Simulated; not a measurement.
Ti3C: geometry relaxation (part 1 of 2)

- system: Ti3C (slab, 4 atoms in the cell)
- method: DFT PBEsol, scalar-relativistic, plane waves, PAW, PAW set soft_1, no spin polarisation

The structure derives from an entry of the Crystallography Open Database. The input holds or restrains some coordinates. Forces given for the steps count only the free coordinates.

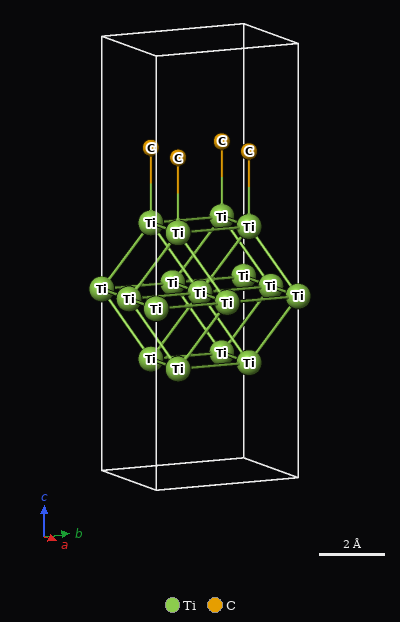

Fig. 1: The input geometry (ball-and-stick view of the 2 × 2 repeat of the cell, with the vacuum cut short, seen slightly off an axis). An atom can appear more than once, as a periodic image.

**Input file**
```yaml
crystal:
  lattice:
    - [2.7797925781, 0.0, 0.0]
    - [-0.926597526, 2.6208135764, 0.0]
    - [0.0, 0.0, 19.7756614792]
  atoms:
    - { symbol: Ti, position: [0.5, 0.5, 0.2022688346] }
    - { symbol: Ti, position: [0.0, 0.0, 0.3106574497] }
    - { symbol: Ti, position: [0.5, 0.5, 0.4184771006] }
    - { symbol: C, position: [0.5, 0.5, 0.537815713] }
basis:
  ecutwfc: 420
kpoints:
  mp_grid: { grid: [10, 10, 1] }
hamiltonian:
  xc: pbesol
  pseudopotentials: { kind: paw, paw: { folder: soft_1 } }
scf:
  occupations: { method: gaussian, width: 0.1 }
output:
  forces: true
  eigenvalues: true
relax:
  adjacent_minimum: "off"
  f_tol: 0.025
  max_steps: 16
  constraints: [{ sites: [0, 1, 2] }, { sites: [3], fix: xy }]
efield:
  axis: 3
  dipole_correction: true
  ramp_width: 0.04
```

Hardware: 1 thread of Intel Xeon @ 2.50GHz (Skylake/Cascade Lake), 32 GiB of memory available, shared host.

Launched with:
```bash
dft run input.yaml --threads 1 --pin off --max-ram 3072MiB --backend cpu --events-out ev --progress --plain --runs-dir out
```

**Output**
```
Warning: [file] the record states the generating functional pbe (its physics header spells it `PBE`), which answers neither for hamiltonian.xc's functional nor for the pbesol family's — results may be inconsistent (PPs are generated against a specific XC)
Warning: [file] the record states the generating functional pbe (its physics header spells it `PBE`), which answers neither for hamiltonian.xc's functional nor for the pbesol family's — results may be inconsistent (PPs are generated against a specific XC)
Engine: dft, x86_64-unknown-linux-gnu
Pseudopotentials: kind: paw
Pseudopotential: Ti, paw, valence charge 12, recommended cutoff 420 eV (normal), [file]
Pseudopotential: C, paw, valence charge 4, recommended cutoff 420 eV (normal), [file]
Functional definition: PBEsol
  exchange = pbesol_x
  correlation = pbesol_c
Crystal: 4 atoms, lattice volume = 144.072 Å³
Basis set: ecut = 420 eV, 2869 PW (Γ), exchange–correlation on 40×40×270 points (8 copies of the dense FFT grid, shifted against one another)
Bands: 24, of which v1, the nominal top of the filled ones, is band 20 counted from 1 (19 counted from 0)
Symmetry: 4 space group operations
Space group: Cmm2 (ITA 35), of the structure as read, at distance tolerance 5.2e-5 Å
k-points: 31 of 100
Non-local potential: Ti, projectors of the file, l = 0: 3, l = 1: 2, l = 2: 3, l = 3: 1
Non-local potential: C, projectors of the file, l = 0: 2, l = 1: 2, l = 2: 1
PAW form: soft (Blöchl's): semilocal exchange-correlation on the pseudo side does not see the compensation charge
PAW frozen core: Ti, regenerated for the run's functional, and the local potential with it (the file was generated under x = pbe(κ = 0.804, μ = 0.2195149727645171), c = pbe(β = 0.06672455060314922))
PAW frozen core: C, regenerated for the run's functional, and the local potential with it (the file was generated under x = pbe(κ = 0.804, μ = 0.2195149727645171), c = pbe(β = 0.06672455060314922))
PAW one-centre angular grid: Ti, 590 points (default); XC on 64 Gauss nodes
PAW one-centre angular grid: C, 110 points (default); XC on 64 Gauss nodes
Initial density: superposition of atomic densities (neutral atoms: chi_scale 0, normalization atom)
Initial wavefunctions: pseudopotential atomic-orbital guess
Functional: x = pbesol(κ = 0.804, μ = 0.12345679012345678), c = pbesol(β = 0.046)
SCF iter   1: F=—  HF=-7666.153781 eV  |F-HF|=—  |Δ(HF+E_count)|=         —  Δρ=7.61e-2  dr2=9.99e1  ethr=3.10e-3  p=-0.000 e·Å  D=-1.92e-8 V/Å  ΔV_dip=0.00 eV  dr2_dipole=7.15e0  V_vac-E_F(+/−)=8.43/8.43 eV  ⟨swp⟩=8.1  Hψ=3985  notcnv=0
efield: sawtooth ramp at fractional position 0.8500 (placed from the atoms, in the widest stretch of the axis that holds none; the zero of the levels goes with the place), width 0.0400; the density the first Hamiltonian is built on has a dipole p = -0.000 e·Å; the dipole correction subtracts the counter field D = -1.92e-8 V/Å, which shifts the + side's vacuum level by +0.00 eV against the − side's; the planar-averaged density in the ramp window peaks in size at 8.2e-7 e/Å³
preconditioner: auto → LDOS  [metal: Δε(μ)=0.039 eV  Ē_g=3.483 eV  σ=0.100 eV  W_gap=0.22  n_scr=12 (ndim 8)  ℏωp=12.4 eV  f_vac=0.477  D(μ)=3.69/eV (n_scr^D=12)  β→1.0]
SCF iter   2: F=—  HF=-7672.035507 eV  |F-HF|=—  |Δ(HF+E_count)|=    5.88e0  Δρ=1.03e-1  dr2=3.24e2  ethr=3.10e-3  p=-0.396 e·Å  D=-4.97e-1 V/Å  ΔV_dip=9.83 eV  dr2_dipole=1.14e2  V_vac-E_F(+/−)=7.04/-2.80 eV  ⟨swp⟩=10.6  Hψ=5098  notcnv=0  defer=6  recentre
SCF iter   3: F=—  HF=-7662.194191 eV  |F-HF|=—  |Δ(HF+E_count)|=    9.84e0  Δρ=3.54e-2  dr2=2.22e1  ethr=3.10e-3  p=-0.054 e·Å  D=-6.81e-2 V/Å  ΔV_dip=1.35 eV  dr2_dipole=1.08e0  V_vac-E_F(+/−)=7.67/6.35 eV  ⟨swp⟩=7.0  Hψ=3147  notcnv=0  defer=3
SCF iter   4: F=—  HF=-7661.553476 eV  |F-HF|=—  |Δ(HF+E_count)|=   6.41e-1  Δρ=2.33e-2  dr2=6.19e0  ethr=3.10e-3  p=-0.029 e·Å  D=-3.59e-2 V/Å  ΔV_dip=0.71 eV  dr2_dipole=1.25e-1  V_vac-E_F(+/−)=6.71/5.98 eV  ⟨swp⟩=4.5  Hψ=1526  notcnv=0  defer=1
SCF iter   5: F=—  HF=-7661.417432 eV  |F-HF|=—  |Δ(HF+E_count)|=   1.36e-1  Δρ=9.72e-3  dr2=1.76e0  ethr=3.10e-3  p=-0.103 e·Å  D=-1.29e-1 V/Å  ΔV_dip=2.56 eV  dr2_dipole=3.45e-1  V_vac-E_F(+/−)=6.75/4.20 eV  ⟨swp⟩=2.0  Hψ=1057  notcnv=0  defer=1
SCF iter   6: F=—  HF=-7661.421461 eV  |F-HF|=—  |Δ(HF+E_count)|=   4.03e-3  Δρ=5.02e-3  dr2=4.84e-1  ethr=3.10e-3  p=-0.184 e·Å  D=-2.31e-1 V/Å  ΔV_dip=4.57 eV  dr2_dipole=1.13e-1  V_vac-E_F(+/−)=6.66/2.13 eV  ⟨swp⟩=1.8  Hψ=785  notcnv=0  defer=1
SCF iter   7: F=—  HF=-7661.392482 eV  |F-HF|=—  |Δ(HF+E_count)|=   2.90e-2  Δρ=2.52e-3  dr2=1.38e-1  ethr=1.21e-3  p=-0.146 e·Å  D=-1.83e-1 V/Å  ΔV_dip=3.62 eV  dr2_dipole=3.19e-2  V_vac-E_F(+/−)=6.72/3.12 eV  ⟨swp⟩=1.6  Hψ=835  notcnv=0  defer=1
SCF iter   8: F=—  HF=-7661.379740 eV  |F-HF|=—  |Δ(HF+E_count)|=   1.27e-2  Δρ=1.18e-3  dr2=1.02e-2  ethr=3.44e-4  p=-0.072 e·Å  D=-8.99e-2 V/Å  ΔV_dip=1.78 eV  dr2_dipole=1.18e-4  V_vac-E_F(+/−)=6.85/5.06 eV  ⟨swp⟩=2.3  Hψ=1047  notcnv=0  defer=1
SCF iter   9: F=—  HF=-7661.378997 eV  |F-HF|=—  |Δ(HF+E_count)|=   7.42e-4  Δρ=7.53e-4  dr2=1.01e-2  ethr=2.54e-5  p=-0.078 e·Å  D=-9.79e-2 V/Å  ΔV_dip=1.94 eV  dr2_dipole=1.53e-3  V_vac-E_F(+/−)=6.84/4.89 eV  ⟨swp⟩=1.8  Hψ=912  notcnv=0  defer=1
SCF iter  10: F=—  HF=-7661.379765 eV  |F-HF|=—  |Δ(HF+E_count)|=   7.68e-4  Δρ=1.94e-4  dr2=6.03e-4  ethr=2.53e-5  p=-0.091 e·Å  D=-1.15e-1 V/Å  ΔV_dip=2.27 eV  dr2_dipole=1.58e-4  V_vac-E_F(+/−)=6.81/4.54 eV  ⟨swp⟩=1.6  Hψ=769  notcnv=0  defer=1
SCF iter  11: F=-7661.379826 eV  HF=-7661.379832 eV  |F-HF|=5.25e-6  |Δ(HF+E_count)|=   6.61e-5  Δρ=4.67e-5  dr2=9.00e-6  ethr=3.91e-8  p=-0.094 e·Å  D=-1.18e-1 V/Å  ΔV_dip=2.33 eV  dr2_dipole=4.02e-6  V_vac-E_F(+/−)=6.80/4.47 eV  ⟨swp⟩=11.1  Hψ=5029  notcnv=0
WARN: efield: at this solve's end the planar-averaged density reaches 1.09e-5 e/Å³ inside the ramp window [0.7995, 0.9406] (bound 1e-5 e/Å³); the window's nearer edge stands 5.17 Å from this solve's nearest atom along the axis. Its work functions, free energy, forces, stress, dipole, levels and responses can be off, and this figure does not tell by how much. A short vacuum, a low `basis.ecutwfc` or `basis.ecutrho_ratio` and negative occupations (`scf.occupations.method`) can put density there. See the manual's quickstart, § The vacuum guard
SCF 1 converged in 11 iterations: F = -7661.379826 eV  dr2 = 9.00e-6
  greatest PAW one-centre occupation: 0.999 electrons in one spin orbital (limit 2), on the Ti atom at site 0 (counted from 0), in its partial waves of l = 0
relax step   1: F+E_penalty+E_count = -7661.37982631 eV  Δ(F+E_penalty+E_count) = +0.000e0 eV  max|allowed force component| = 2.009e0 eV/Å  Δτ_max = 0.0000 Å  (11 SCF iters, dr2 threshold 1.56e-5 eV, accepted)
Initial density: handed on by an earlier stage of this run
Initial wavefunctions: those handed on with the density
SCF iter   1: F=—  HF=-7661.846597 eV  |F-HF|=—  |Δ(HF+E_count)|=         —  Δρ=2.15e-2  dr2=8.29e0  ethr=3.10e-3  p=-0.094 e·Å  D=-1.18e-1 V/Å  ΔV_dip=2.33 eV  dr2_dipole=4.57e0  V_vac-E_F(+/−)=6.88/4.55 eV  ⟨swp⟩=3.7  Hψ=1981  notcnv=0
efield: sawtooth ramp at fractional position 0.8500 (handed on by an earlier solve), width 0.0400; the density the first Hamiltonian is built on has a dipole p = -0.094 e·Å; the dipole correction subtracts the counter field D = -1.18e-1 V/Å, which shifts the + side's vacuum level by +2.33 eV against the − side's; the planar-averaged density in the ramp window peaks in size at 1.8e-5 e/Å³
preconditioner: auto → LDOS  [metal: Δε(μ)=0.008 eV  Ē_g=2.995 eV  σ=0.100 eV  W_gap=0.04  n_scr=12 (ndim 8)  ℏωp=12.4 eV  f_vac=0.493  D(μ)=8.98/eV (n_scr^D=102)  β→1.0]
SCF iter   2: F=—  HF=-7661.758486 eV  |F-HF|=—  |Δ(HF+E_count)|=   8.81e-2  Δρ=5.10e-3  dr2=1.50e-1  ethr=3.10e-3  p=-0.102 e·Å  D=-1.29e-1 V/Å  ΔV_dip=2.54 eV  dr2_dipole=1.93e-2  V_vac-E_F(+/−)=7.00/4.46 eV  ⟨swp⟩=1.8  Hψ=1044  notcnv=0
SCF iter   3: F=—  HF=-7661.757635 eV  |F-HF|=—  |Δ(HF+E_count)|=   8.51e-4  Δρ=3.87e-3  dr2=1.11e-1  ethr=3.74e-4  p=-0.100 e·Å  D=-1.26e-1 V/Å  ΔV_dip=2.49 eV  dr2_dipole=2.36e-2  V_vac-E_F(+/−)=6.95/4.46 eV  ⟨swp⟩=2.3  Hψ=1283  notcnv=0
SCF iter   4: F=—  HF=-7661.749513 eV  |F-HF|=—  |Δ(HF+E_count)|=   8.12e-3  Δρ=7.86e-4  dr2=1.68e-3  ethr=2.78e-4  p=-0.100 e·Å  D=-1.26e-1 V/Å  ΔV_dip=2.49 eV  dr2_dipole=1.28e-4  V_vac-E_F(+/−)=6.94/4.46 eV  ⟨swp⟩=2.4  Hψ=1107  notcnv=0
SCF iter   5: F=—  HF=-7661.749440 eV  |F-HF|=—  |Δ(HF+E_count)|=   7.26e-5  Δρ=3.23e-4  dr2=4.66e-4  ethr=4.19e-6  p=-0.099 e·Å  D=-1.25e-1 V/Å  ΔV_dip=2.46 eV  dr2_dipole=6.08e-5  V_vac-E_F(+/−)=6.92/4.46 eV  ⟨swp⟩=3.0  Hψ=1289  notcnv=0
SCF iter   6: F=—  HF=-7661.749447 eV  |F-HF|=—  |Δ(HF+E_count)|=   6.68e-6  Δρ=1.06e-4  dr2=3.97e-5  ethr=2.50e-7  p=-0.099 e·Å  D=-1.24e-1 V/Å  ΔV_dip=2.45 eV  dr2_dipole=3.51e-7  V_vac-E_F(+/−)=6.91/4.46 eV  ⟨swp⟩=7.4  Hψ=3705  notcnv=0
SCF iter   7: F=-7661.749446 eV  HF=-7661.749446 eV  |F-HF|=5.41e-7  |Δ(HF+E_count)|=   4.21e-7  Δρ=3.23e-5  dr2=2.39e-6  ethr=9.92e-8  p=-0.098 e·Å  D=-1.23e-1 V/Å  ΔV_dip=2.44 eV  dr2_dipole=1.86e-7  V_vac-E_F(+/−)=6.90/4.46 eV  ⟨swp⟩=6.0  Hψ=2754  notcnv=0
WARN: efield: at this solve's end the planar-averaged density reaches 1.12e-5 e/Å³ inside the ramp window [0.7995, 0.9406] (bound 1e-5 e/Å³); the window's nearer edge stands 5.17 Å from this solve's nearest atom along the axis. Its work functions, free energy, forces, stress, dipole, levels and responses can be off, and this figure does not tell by how much. A short vacuum, a low `basis.ecutwfc` or `basis.ecutrho_ratio` and negative occupations (`scf.occupations.method`) can put density there. See the manual's quickstart, § The vacuum guard
SCF 2 converged in 7 iterations: F = -7661.749446 eV  dr2 = 2.39e-6
relax step   2: F+E_penalty+E_count = -7661.74944562 eV  Δ(F+E_penalty+E_count) = -3.696e-1 eV  max|allowed force component| = 1.688e0 eV/Å  Δτ_max = 0.1944 Å  (7 SCF iters, dr2 threshold 1.00e-4 eV, accepted)
SCF iter   1: F=—  HF=-7662.115262 eV  |F-HF|=—  |Δ(HF+E_count)|=         —  Δρ=2.51e-2  dr2=1.18e1  ethr=3.10e-3  p=-0.098 e·Å  D=-1.23e-1 V/Å  ΔV_dip=2.44 eV  dr2_dipole=6.11e0  V_vac-E_F(+/−)=7.00/4.56 eV  ⟨swp⟩=3.7  Hψ=1973  notcnv=0
efield: sawtooth ramp at fractional position 0.8402 (placed anew in the vacuum of the place that an earlier solve handed on: the zero of the levels moves with the ramp), width 0.0400; the density the first Hamiltonian is built on has a dipole p = -0.098 e·Å; the dipole correction subtracts the counter field D = -1.23e-1 V/Å, which shifts the + side's vacuum level by +2.44 eV against the − side's; the planar-averaged density in the ramp window peaks in size at 5.9e-6 e/Å³
preconditioner: auto → LDOS  [metal: Δε(μ)=0.016 eV  Ē_g=3.036 eV  σ=0.100 eV  W_gap=0.09  n_scr=12 (ndim 8)  ℏωp=12.4 eV  f_vac=0.503  D(μ)=8.32/eV (n_scr^D=94)  β→1.0]
SCF iter   2: F=—  HF=-7661.995861 eV  |F-HF|=—  |Δ(HF+E_count)|=   1.19e-1  Δρ=7.34e-3  dr2=3.53e-1  ethr=3.10e-3  p=-0.109 e·Å  D=-1.37e-1 V/Å  ΔV_dip=2.71 eV  dr2_dipole=6.74e-2  V_vac-E_F(+/−)=7.15/4.44 eV  ⟨swp⟩=2.0  Hψ=1075  notcnv=0
SCF iter   3: F=—  HF=-7661.980129 eV  |F-HF|=—  |Δ(HF+E_count)|=   1.57e-2  Δρ=3.15e-3  dr2=7.08e-2  ethr=8.82e-4  p=-0.102 e·Å  D=-1.28e-1 V/Å  ΔV_dip=2.53 eV  dr2_dipole=1.70e-2  V_vac-E_F(+/−)=7.00/4.47 eV  ⟨swp⟩=2.0  Hψ=1078  notcnv=0
SCF iter   4: F=—  HF=-7661.974688 eV  |F-HF|=—  |Δ(HF+E_count)|=   5.44e-3  Δρ=6.98e-4  dr2=2.17e-3  ethr=1.77e-4  p=-0.101 e·Å  D=-1.27e-1 V/Å  ΔV_dip=2.52 eV  dr2_dipole=1.43e-4  V_vac-E_F(+/−)=6.98/4.46 eV  ⟨swp⟩=2.0  Hψ=1223  notcnv=0
SCF iter   5: F=—  HF=-7661.974450 eV  |F-HF|=—  |Δ(HF+E_count)|=   2.38e-4  Δρ=2.75e-4  dr2=3.19e-4  ethr=5.41e-6  p=-0.100 e·Å  D=-1.26e-1 V/Å  ΔV_dip=2.49 eV  dr2_dipole=3.45e-5  V_vac-E_F(+/−)=6.95/4.46 eV  ⟨swp⟩=2.8  Hψ=1260  notcnv=0
SCF iter   6: F=-7661.974447 eV  HF=-7661.974486 eV  |F-HF|=3.87e-5  |Δ(HF+E_count)|=   3.59e-5  Δρ=9.71e-5  dr2=4.64e-5  ethr=2.50e-7  p=-0.099 e·Å  D=-1.25e-1 V/Å  ΔV_dip=2.46 eV  dr2_dipole=1.84e-6  V_vac-E_F(+/−)=6.93/4.46 eV  ⟨swp⟩=7.1  Hψ=3865  notcnv=0
SCF 3 converged in 6 iterations: F = -7661.974447 eV  dr2 = 4.64e-5
relax step   3: F+E_penalty+E_count = -7661.97444749 eV  Δ(F+E_penalty+E_count) = -2.250e-1 eV  max|allowed force component| = 4.008e-1 eV/Å  Δτ_max = 0.1950 Å  (6 SCF iters, dr2 threshold 1.00e-4 eV, accepted)
iter 1 solved again at ethr=1.99e-3 eV; its pass at ethr=3.10e-3 eV (dr2=7.95e-1 eV) is discarded
```

Time and hardware: the PBEsol relaxation behind this (4 atoms in its input) took 59 s on one thread of Intel Xeon Platinum 8259CL (Skylake/Cascade Lake). The machine was shared, so the time is rough. The program was a development build.
